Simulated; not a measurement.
# ZnSe: one crystal, several gaps

Stilleite (ZnSe) (space group F4̄3m, No. 216); a = 5.668 Å. Every run used the same cell, in Quantum ESPRESSO.

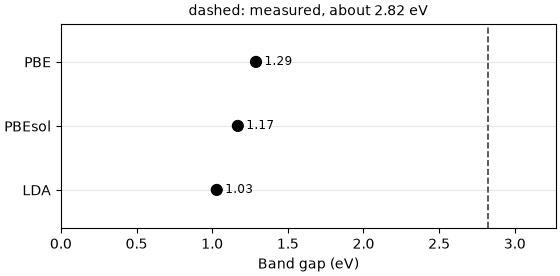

LDA gives the smallest gap, 1.03 eV, and PBE the largest, 1.29 eV. Beside the measured gap of about 2.82 eV, LDA lies 63 % too low and PBE 54 % too low. All place the band edges at Γ, so the gap is direct. None of the runs has spin–orbit coupling, which would lower the gaps somewhat.

Unless a measurement is named, the values are calculated.

Measured cost of this study's runs, whether or not they are used above (LDA, ZnSe, 2 atoms), on shared hosts:

| program | run | k-mesh | cutoff | dense mesh | hardware | runs | wall time |
| --- | --- | --- | --- | --- | --- | --- | --- |
| Quantum ESPRESSO's pw.x | SCF | 6×6×6 to 8×8×8 | 45 Ry to 86 Ry | – | 8 MPI ranks of Arm Neoverse V1 | 9 | 3.6 to 8 s each |
| Quantum ESPRESSO's pw.x | states at fixed density | 18×18×18 to 20×20×20 | 45 Ry to 86 Ry | 18×18×18 to 20×20×20 | 8 MPI ranks of Arm Neoverse V1 | 4 | 12 to 30 s each |
| Quantum ESPRESSO's pw.x | bands at fixed density | – | 45 Ry to 86 Ry | – | 8 MPI ranks of Arm Neoverse V1 | 10 | 1.5 to 15 s each |
| BoltzTraP2 | BoltzTraP2 interpolation and integration | – | – | 18×18×18 to 20×20×20 | 8 threads of Arm Neoverse V1 | 4 | 5 to 7.1 s each |
| Quantum ESPRESSO's pw.x | relaxation of atoms | 6×6×6 | 86 Ry | – | 8 MPI ranks of Arm Neoverse V1 | 2 | 28 s each |
| Quantum ESPRESSO's ph.x | phonons by linear response | 8×8×8 | 86 Ry | – | 8 MPI ranks of Arm Neoverse V1 | 1 | 3.5 min |
| Quantum ESPRESSO's dynmat.x | zone-centre modes, IR and Raman | 8×8×8 | 86 Ry | – | 1 thread of Arm Neoverse V1 | 2 | 0.46 s each |
| Quantum ESPRESSO's pw.x | cell relaxation | 8×8×8 | 86 Ry | – | 8 MPI ranks of Arm Neoverse V1 | 1 | 37 s |

Each time is that of one step. Some steps read the files of earlier runs, which need not all be listed here.

[This study's Quantum ESPRESSO runs used version 7.5.]
